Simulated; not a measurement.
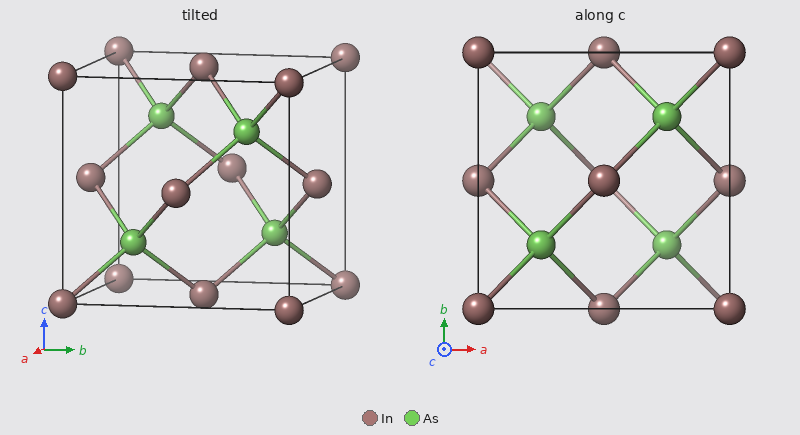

A ball-and-stick rendering, viewed slightly off an axis and along the c axis. The frame is the drawn cell (a repeat of the simulation cell); atoms at its boundary are shown with their periodic copies.

Lattice parameters: a = 6.058 Å, b = 6.179 Å, c = 6.058 Å, α = 90.00°, β = 90.00°, γ = 90.00°.

Sticks join As–In up to 3.33 Å (cut-off distances).

Count the atoms and give the formula.

InAs. The cell holds 4 In, 4 As, counting shared atoms by their share.

What are the neighbours of As?

Each As has four In in a tetrahedral arrangement at about 2.6 Å.

Describe the bonded network.

The bonds build a three-dimensional framework.

What is the undistorted parent?

Strictly the space group is I-4m2 (No. 119, within 0.01 Å). It is a distorted form of a face-centred cubic structure, space group F-43m (No. 216) within 0.25 Å: zinc blende (sphalerite type).

The structure comes from a structure as deposited in the Crystallography Open Database. The cell was then strained or its atoms displaced on purpose. The atoms were relaxed in a fixed cell with DFT, PBE, plane-wave PAW, scalar-relativistic, frozen cores.

Time and hardware: the run behind this (2 atoms in its input) took 60 s on one thread of Intel Xeon at 2.5 GHz (Skylake/Cascade Lake), with a peak memory of 0.56 GiB. Command: `dft run input.yaml --threads 1 --pin off --max-ram 3072MiB --backend cpu --events-out ev --progress --plain --runs-dir out`. The host was shared with other jobs. The program was a development build.
